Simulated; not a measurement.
# InS (Pnnm): spin-orbit coupling beyond the local functionals

Aim: the spin-orbit change of the gap of InS (Pnnm).

Main program and level: unnamed code; density functionals with and without spin-orbit coupling, plane waves, PAW.

The database entry behind the starting cell differs from later determinations by our own check (old, unrefined inner coordinates), so it need not match the best structure at ambient conditions.

## 1. Starting point

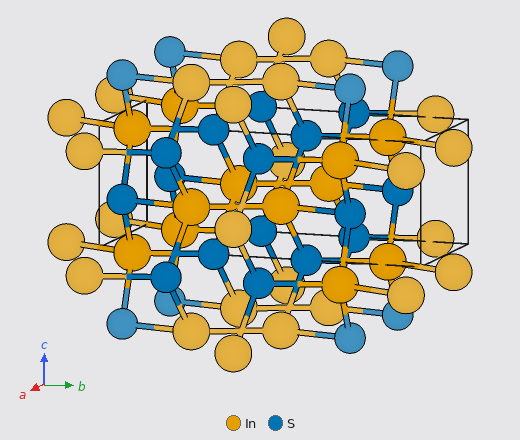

The cell as given, slightly off an axis (indium orange, sulfur blue). 2×1×1 cells are drawn. Some periodic images of atoms are drawn too.

The cell and positions come from the Crystallography Open Database and are kept as given unless a step says otherwise. The default PAW set here is soft_2. Its files were made with PBE.

## 2. HSE06, 4×2×4 mesh

This step: DFT, HSE06, plane waves, PAW.

Input file input.yaml:

```yaml
crystal:
  lattice:
    - [4.443, 0.0, 0.0]
    - [0.0, 10.642, 0.0]
    - [0.0, 0.0, 3.94]
  atoms:
    - { symbol: In, position: [0.125, 0.121, 0.0] }
    - { symbol: In, position: [0.875, 0.879, 0.0] }
    - { symbol: In, position: [0.625, 0.379, 0.5] }
    - { symbol: In, position: [0.375, 0.621, 0.5] }
    - { symbol: S, position: [0.995, 0.355, 0.0] }
    - { symbol: S, position: [0.005, 0.645, 0.0] }
    - { symbol: S, position: [0.495, 0.145, 0.5] }
    - { symbol: S, position: [0.505, 0.855, 0.5] }
kpoints:
  mp_grid: { grid: [4, 2, 4] }
  band_path:
    path:
      - [0.0, 0.0, 0.0]
      - [0.5, 0.0, 0.0]
      - [0.5, 0.5, 0.0]
      - [0.0, 0.5, 0.0]
      - [0.0, 0.0, 0.5]
      - [0.5, 0.0, 0.5]
      - [0.5, 0.5, 0.5]
      - [0.0, 0.5, 0.5]
      - [0.4, 0.0, 0.0]
      - [0.0, 0.3, 0.0]
    npoints: 1
hamiltonian:
  xc: hse06
scf:
  occupations: { method: fixed }
  n_extra_bands: 6
output:
  eigenvalues: true
  write_density: true
  write_potential: true
  elf: true
  volumetric_format: npy
```

Command:

```console
$ dft run input.yaml --threads 3 --pin off --max-ram 92160MiB --backend cuda --events-out ev --progress --plain --runs-dir out --devices 1 --max-vram 13GiB
```

Numbers of over 12 decimals in the logs are rounded to 6 here.

Log:

```text
scf.n_extra_bands = 6 over 38 filled bands (N_el = 76.0): the run solves 44 bands
GPUs: using 1 of 1 available (devices: 1).
Engine: dft, x86_64-unknown-linux-gnu
Pseudopotentials: kind: paw
Pseudopotential: In, paw, valence charge 13, recommended cutoff 420 eV (normal), In.paw
Pseudopotential: S, paw, valence charge 6, recommended cutoff 420 eV (normal), S.paw
Functional definition: HSE06
  parameter a = 0.25
  parameter omega = 0.11/bohr
  exchange = pbe_x - a*pbe_x_sr(omega) + a*exact_x_sr(omega)
  correlation = pbe_c
davidson cushion auto → on  (no smearing: the cushion is to keep the highest requested band from converging to the state above it; pin scf.eigensolver.cushion to override)
device memory: the entry about to start is reckoned to put 2.4 GiB on a device that reports 51.4 GiB free (of which the cap on the GPU budget leaves the run 13.0 GiB)
GPU FFT provider: cuFFT
GPU libraries: cuBLAS 13.8.2, cuFFT 12.4.0, cuSOLVER 12.3.4
Crystal: 8 atoms, lattice volume = 186.293 Å³
Basis set: ecut = 420 eV, 3645 PW (Γ)
Bands: 44, of which v1, the nominal top of the filled ones, is band 38 counted from 1 (37 counted from 0)
Symmetry: 8 space group operations
Space group: Pnnm (ITA 58), of the structure as read, at distance tolerance 5.7e-5 Å
k-points: 18 of 32
Non-local potential: In, projectors of the file, l = 0: 2, l = 1: 2, l = 2: 2, l = 3: 2
Non-local potential: S, projectors of the file, l = 0: 2, l = 1: 2, l = 2: 2
PAW form: soft (Blöchl's): semilocal exchange-correlation on the pseudo side does not see the compensation charge
PAW frozen core: In, regenerated for the run's functional, and the local potential with it (the file was generated under x = pbe(κ = 0.804, μ = 0.219515), c = pbe(β = 0.066725))
PAW frozen core: S, regenerated for the run's functional, and the local potential with it (the file was generated under x = pbe(κ = 0.804, μ = 0.219515), c = pbe(β = 0.066725))
PAW one-centre angular grid: In, 590 points (default); XC on 64 Gauss nodes
PAW one-centre angular grid: S, 110 points (default); XC on 64 Gauss nodes
Initial density: superposition of atomic densities (neutral atoms: chi_scale 0, normalization atom), corrected by the library's trained network
Initial wavefunctions: pseudopotential atomic-orbital guess
GPU buffer pool allocated for 58320 grid points (all kernels)
GPU transforms: local potential and band sums: pruned to the plane-wave sphere, on 30×72×27
Functional: x = pbe(κ = 0.804, μ = 0.219515), c = pbe(β = 0.066725), warm-up for x = pbe(κ = 0.804, μ = 0.219515) + 0.25 (exact − pbe) at short range (hse, ω = 0.207870 Å⁻¹), c = pbe(β = 0.066725); HSE06 as pw.x's `hse` composes it (authors' and Libxc's form: `xc: wpbeh`)
[...]
Frozen-core exchange: fock
SCF iter   1: F=—  HF=-26021.706766 eV  |F-HF|=—  |Δ(HF+E_count)|=         —  Δρ=4.24e-5  dr2=2.75e-6  ethr=4.26e-7  ⟨swp⟩=3.1  Hψ=1789  notcnv=0
preconditioner: auto → none  [insulator: Δε(μ)=1.844 eV  Ē_g=14.945 eV  n_scr=42 (ndim 8)  ℏωp=23.7 eV  f_vac=0.000]
iter 2 solved again at ethr=1.72e-10 eV; its pass at ethr=3.37e-9 eV (dr2=1.31e-7 eV) is discarded
SCF iter   2: F=—  HF=-26021.706767 eV  |F-HF|=—  |Δ(HF+E_count)|=   6.36e-7  Δρ=1.18e-5  dr2=2.77e-7  ethr=1.72e-10  ⟨swp⟩=2.4  Hψ=4693  notcnv=0
SCF iter   3: F=—  HF=-26021.706768 eV  |F-HF|=—  |Δ(HF+E_count)|=   7.83e-7  Δρ=7.01e-6  dr2=1.50e-7  ethr=1.72e-10  ⟨swp⟩=5.2  Hψ=3188  notcnv=0  defer=4
SCF iter   4: F=-26021.706768 eV  HF=-26021.706768 eV  |F-HF|=1.16e-8  |Δ(HF+E_count)|=   1.77e-7  Δρ=3.27e-6  dr2=1.18e-8  ethr=9.97e-11  ⟨swp⟩=4.9  Hψ=1928  notcnv=0  defer=14
SCF 3 converged in 4 iterations: F = -26021.706768 eV  dr2 = 1.18e-8
[...]
hybrid outer 2: dexx = +9.454e-7 eV, tail = 4.22e-8 eV, Δε = 2.75e-3 eV (about 1.21e-4 eV left of the loop's levels)
device memory: the entry about to start is reckoned to put 0.9 GiB on a device that reports 44.4 GiB free (of which the cap on the GPU budget leaves the run 13.0 GiB)
NSCF: frozen V_eff on 10 k-points
hybrid SCF converged: 2 outer / 10 inner (+4 warm-up), last move |dexx| = 9.45e-7 eV, tail = 4.22e-8 eV
Stability not checked: this state was not tested for a lower state beside it, because the functional holds exact exchange (a hybrid, or Hartree-Fock), whose exchange loop this test does not read (fock_operator; see scf.lower_state_search)
Free energy (F): -26021.706768 eV
Frozen-core exchange: fock
Harris-Foulkes:  -26021.706768 eV  (|F-HF|=1.16e-8)
Internal energy: -26021.706768 eV  (E = F + TS)
E sigma→0 (E₀):  -26021.706768 eV
Fermi energy:    7.222884 eV
--- Per-component energies (eV) ---
  E_band       = -280.734629
  E_kinetic    = 1397.384084
  E_local      = -5314.849145  (includes V_loc(G=0)·N_el)
  E_nonlocal   = 1585.218602
  E_hartree    = 2082.592836
  E_xc         = -994.340381
  E_vxc        = -596.952577  (∫ρ·V_xc dr)
  E_exx        = -174.484687  (= α·E_x^exact, valence–valence)
  E_paw        = -19125.162541  (= ΣΔE_a)
  E_vpaw       = -1167.759181  (= ΣTr[D̂ρ^β])
  E_aug_tail   = 0.000111  (compensation charges beyond the density's cutoff)
  E_ewald      = -5479.737168
  E_core_change = 1.671521  (= ΣΔE_core)
  E_smearing   = -0.000000  (= −TS)
  E_closure    = -0.000000  (closes the sum)
  Σ components = -26021.706768   (vs F -26021.706768, Δ=-3.64e-12)
--- Band table (eV; the first three rows and the last of 18) ---
  k-point 0: bands = [... 34 lower, 5.2727, 5.8070, 5.9292, 6.3962, 9.3277, 10.4810, 11.2500, 11.5652, ... 2 higher]
  k-point 1: bands = [... 34 lower, 5.6339, 5.8655, 6.1706, 6.3122, 10.4624, 10.6065, 10.7521, 11.6078, ... 2 higher]
  k-point 2: bands = [... 34 lower, 6.0418, 6.0418, 6.4719, 6.4719, 9.9512, 9.9512, 11.0579, 11.0579, ... 2 higher]
  k-point 17: bands = [... 34 lower, 4.2975, 4.2975, 6.2047, 6.2047, 9.1166, 9.1166, 12.1595, 12.1595, ... 2 higher]
```

Run time: 37 s. Hardware: 1 × NVIDIA H100 80GB HBM3 (shared by 6 runs) with 3 threads of AMD EPYC 7R13 (Zen 3), shared host; peak memory 1.4 GiB.

Reading the cycles: dr2 is the Hartree energy of the density residual (eV), the measure of convergence; HF is the Harris–Foulkes estimate of the energy, which meets the free energy F at convergence.

This step gave:

```
gap                     : 1.351 eV
valence top at          : k = (0.400, 0.000, 0.000)
conduction bottom at    : k = (0.000, 0.300, 0.000)
least direct gap        : 2.198 eV
exact-exchange fraction : 0.25
```

The gap is indirect, with the least direct gap 0.85 eV higher.

## 3. HSE06+SOC, 4×2×4 mesh

The many-body steps leave out spin-orbit coupling, so its effect is taken from a two-component run, with twice the bands.

This step: DFT, HSE06 with spin-orbit coupling, plane waves, PAW.

Edit input.yaml of step 2 so:

```diff
@@ -32,4 +32,7 @@
 scf:
-  occupations: { method: fixed }
-  n_extra_bands: 6
+  occupations: { method: fermi_dirac, width: 0.02 }
+  n_extra_bands: 12
+magnetization:
+  noncollinear: true
+  spin_orbit: true
 output:
```

Log:

```text
[...]
GPUs: using 1 of 1 available (devices: 1).
[...]
non-collinear run that drives no moment, with spin-orbit: no starting moment large enough to seed its density (crystal.atoms[].spin), no starting occupations that ask for one, no magnetisation constraint and no magnetic field, so the semilocal B_xc is pinned to zero
[...]
GPU FFT provider: cuFFT
GPU libraries: cuBLAS 13.8.2, cuFFT 12.4.0, cuSOLVER 12.3.4
Crystal: 8 atoms, lattice volume = 186.293 Å³
Basis set: ecut = 420 eV, 3645 PW (Γ)
Bands: 88, of which v1, the nominal top of the filled ones, is band 76 counted from 1 (75 counted from 0)
Symmetry: 8 space group operations + 8 with time reversal
[...]
k-points: 18 of 32
Projection manifold: j_resolved (fully-relativistic pseudo-atomic orbitals)
[...]
GPU buffer pool allocated for 58320 grid points (all kernels)
[...]
SCF iter   1: F=—  HF=-26011.357053 eV  |F-HF|=—  |Δ(HF+E_count)|=         —  Δρ=3.11e-2  dr2=1.50e0  dr2_m=0.00e0 (ungated)  ethr=1.00e-1  |M|=0.00e0 ∫|m|=0.00e0 μB  |m|>n=0.0e0 m-floor=0.0e0 τ_xc=0.0e0  β_m=0.30  ⟨swp⟩=4.3  Hψ=5835  notcnv=0
[...]
SCF iter   6: F=-26011.249309 eV  HF=-26011.249326 eV  |F-HF|=1.72e-5  |Δ(HF+E_count)|=   3.49e-4  Δρ=2.12e-4  dr2=5.49e-5  dr2_m=0.00e0 (ungated)  ethr=1.44e-6  |M|=0.00e0 ∫|m|=0.00e0 μB  |m|>n=0.0e0 m-floor=0.0e0 τ_xc=0.0e0  ⟨swp⟩=4.2  Hψ=4271  notcnv=0  defer=6
SCF 1 stopped early in 6 iterations: F = -26011.249309 eV  dr2 = 5.49e-5
[...]
GPU FFT provider: cuFFT
GPU libraries: cuBLAS 13.8.2, cuFFT 12.4.0, cuSOLVER 12.3.4
Projection manifold: j_resolved (fully-relativistic pseudo-atomic orbitals)
[...]
GPU buffer pool allocated for 58320 grid points (all kernels)
[...]
Frozen-core exchange: fock
SCF iter   1: F=—  HF=-26013.763304 eV  |F-HF|=—  |Δ(HF+E_count)|=         —  Δρ=5.90e-3  dr2=4.47e-2  dr2_m=0.00e0 (ungated)  ethr=7.23e-7  |M|=0.00e0 ∫|m|=0.00e0 μB  |m|>n=0.0e0 m-floor=0.0e0 τ_xc=0.0e0  β_m=0.30  ⟨swp⟩=10.3  Hψ=9263  notcnv=0
[...]
SCF iter   6: F=-26013.779765 eV  HF=-26013.779768 eV  |F-HF|=3.21e-6  |Δ(HF+E_count)|=   1.28e-5  Δρ=4.76e-5  dr2=8.20e-6  dr2_m=0.00e0 (ungated)  ethr=4.09e-8  |M|=0.00e0 ∫|m|=0.00e0 μB  |m|>n=0.0e0 m-floor=0.0e0 τ_xc=0.0e0  ⟨swp⟩=3.9  Hψ=4090  notcnv=0
SCF 2 stopped early in 6 iterations: F = -26013.779765 eV  dr2 = 8.20e-6
[...]
hybrid outer 1: dexx = +3.279e-2 eV, tail = 7.36e-5 eV
GPU FFT provider: cuFFT
GPU libraries: cuBLAS 13.8.2, cuFFT 12.4.0, cuSOLVER 12.3.4
Projection manifold: j_resolved (fully-relativistic pseudo-atomic orbitals)
GPU buffer pool allocated for 58320 grid points (all kernels)
[...]
Frozen-core exchange: fock
SCF iter   1: F=—  HF=-26013.779041 eV  |F-HF|=—  |Δ(HF+E_count)|=         —  Δρ=4.09e-5  dr2=2.52e-6  dr2_m=0.00e0 (ungated)  ethr=4.84e-7  |M|=0.00e0 ∫|m|=0.00e0 μB  |m|>n=0.0e0 m-floor=0.0e0 τ_xc=0.0e0  β_m=0.30  ⟨swp⟩=5.6  Hψ=3622  notcnv=0
[...]
SCF iter   4: F=-26013.779045 eV  HF=-26013.779045 eV  |F-HF|=2.08e-8  |Δ(HF+E_count)|=   3.42e-7  Δρ=3.89e-6  dr2=3.18e-8  dr2_m=0.00e0 (ungated)  ethr=3.18e-10  |M|=0.00e0 ∫|m|=0.00e0 μB  |m|>n=0.0e0 m-floor=0.0e0 τ_xc=0.0e0  ⟨swp⟩=5.3  Hψ=4120  notcnv=0  defer=10
SCF 3 converged in 4 iterations: F = -26013.779045 eV  dr2 = 3.18e-8
[...]
NSCF: frozen V_eff on 10 k-points
[...]
Magnetization: |M| = 0.0000 μB,  M = (+0.0000, +0.0000, +0.0000) μB
Absolute magnetization: 0.0000 μB (∫|m|)
  site 0: m = (+0.0000, +0.0000, +0.0000) μB, |m| = 0.0000 μB  (R = 1.05 Å)
  site 1: m = (+0.0000, +0.0000, +0.0000) μB, |m| = 0.0000 μB  (R = 1.05 Å)
  site 2: m = (+0.0000, +0.0000, +0.0000) μB, |m| = 0.0000 μB  (R = 1.05 Å)
  site 3: m = (+0.0000, +0.0000, +0.0000) μB, |m| = 0.0000 μB  (R = 1.05 Å)
  site 4: m = (+0.0000, +0.0000, +0.0000) μB, |m| = 0.0000 μB  (R = 1.05 Å)
  site 5: m = (+0.0000, +0.0000, +0.0000) μB, |m| = 0.0000 μB  (R = 1.05 Å)
  site 6: m = (+0.0000, +0.0000, +0.0000) μB, |m| = 0.0000 μB  (R = 1.05 Å)
  site 7: m = (+0.0000, +0.0000, +0.0000) μB, |m| = 0.0000 μB  (R = 1.05 Å)
Free energy (F): -26013.779045 eV
Frozen-core exchange: fock
[...]
Internal energy: -26013.779045 eV  (E = F + TS)
E sigma→0 (E₀):  -26013.779045 eV
Fermi energy:    8.143313 eV
[...]
--- Band table (eV; the first three rows and the last of 18) ---
  k-point 0: bands = [... 72 lower, 5.9396, 5.9396, 6.4017, 6.4017, 9.3287, 9.3287, 10.4805, 10.4805, ... 8 higher]
  k-point 1: bands = [... 72 lower, 6.1618, 6.1618, 6.3185, 6.3185, 10.4602, 10.4602, 10.6046, 10.6046, ... 8 higher]
  k-point 2: bands = [... 72 lower, 6.4678, 6.4678, 6.4678, 6.4678, 9.9432, 9.9432, 9.9432, 9.9432, ... 8 higher]
  k-point 17: bands = [... 72 lower, 6.2016, 6.2016, 6.2016, 6.2016, 9.1172, 9.1172, 9.1172, 9.1172, ... 8 higher]
```

The job ended after 2.6 min (1 × NVIDIA H100 80GB HBM3 (shared by 6 runs) with 3 threads; peak memory 2.5 GiB).

This step gave:

```yaml
gap: 1.355 eV
valence_top_at: k = (0.400, 0.000, 0.000)
conduction_bottom_at: k = (0.000, 0.300, 0.000)
least_direct_gap: 2.198 eV
exact_exchange_fraction: 0.25
```

The gap is that of HSE06.

## 4. Together

Times are wall times on 1 × NVIDIA H100 80GB HBM3 (shared by 6 runs) with 3 threads of AMD EPYC 7R13 (Zen 3), shared host, good to a factor of about two.

```tsv
level	gap (eV)	with coupling (eV)	change (eV)	time	with coupling
HSE06	1.35	1.35	+0.003	37 s	2.6 min
```

## 5. Summary of results

```
HSE06     : 1.35 eV
HSE06+SOC : 1.35 eV
```

In words: Spin-orbit coupling changes the gap by +0.003 eV and the least direct gap by −0.0004 eV.

[Paths, hosts, dates, memory and timing lines, banners, echoed tables and standing remarks are left out of the program output.]

[Logs are printed without paths, hosts, clocks, repeated set-up lines and the standing remarks that a program may print on its own settings, such as how far it seeks lower states.]

[Runs of the session that timed out or met a known fault of the program may be left out.]

[Cells called generated may have been cut or substituted from an entry of the Crystallography Open Database or the Materials Project.]

[Hosts, paths, dates, database ids (printed as entryN), source tags and the programs' standing remarks are cut or masked in the printed files.]
